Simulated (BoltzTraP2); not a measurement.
# MgCdTe₂: the thermopower peaks and the band gap

MgCdTe₂ (space group P4̄m2, No. 115), with a = 4.580 Å and c = 6.436 Å. Bands from the unnamed code with PBEsol, interpolated and summed by BoltzTraP2 with a constant relaxation time.

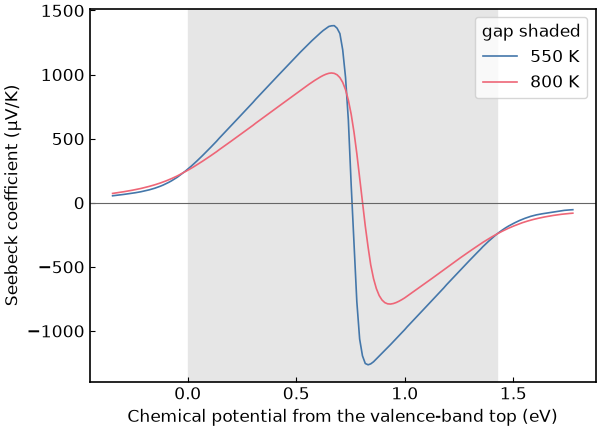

At 550 K S reaches 1382 µV/K on the hole side of the gap and −1264 µV/K on the electron side. It passes through zero at 0.76 eV, where the parts of holes and electrons cancel, close to the middle of the gap. The rule of Goldsmid and Sharp, E_g ≈ 2e|S|T at the largest |S|, gives 1.52 eV; the gap of these bands is 1.43 eV. PBEsol tends to make gaps too small, and the peaks with them. Spin–orbit coupling is left out; it would split the bands at the edges, which can change the curves for holes most. The run says nothing on whether this crystal structure is the stable one.

Values given without a source come from calculations.

Measured cost of this study's runs, whether or not they are used above (PBEsol, MgCdTe2, 4 atoms), all on 2 threads of AMD EPYC 9R45 (Zen 5), shared host:

| program | run | k-mesh | cutoff | dense mesh | wall time |
| --- | --- | --- | --- | --- | --- |
| unnamed code | cell relaxation | 6×6×4 | 420 eV | – | 6.9 s |
| unnamed code | SCF, dense-mesh levels and bands, from a saved state | 6×6×4 | 420 eV | 12×12×10 | 12 s |
| BoltzTraP2 | BoltzTraP2 interpolation and integration | – | – | 12×12×10 | 2.4 s |
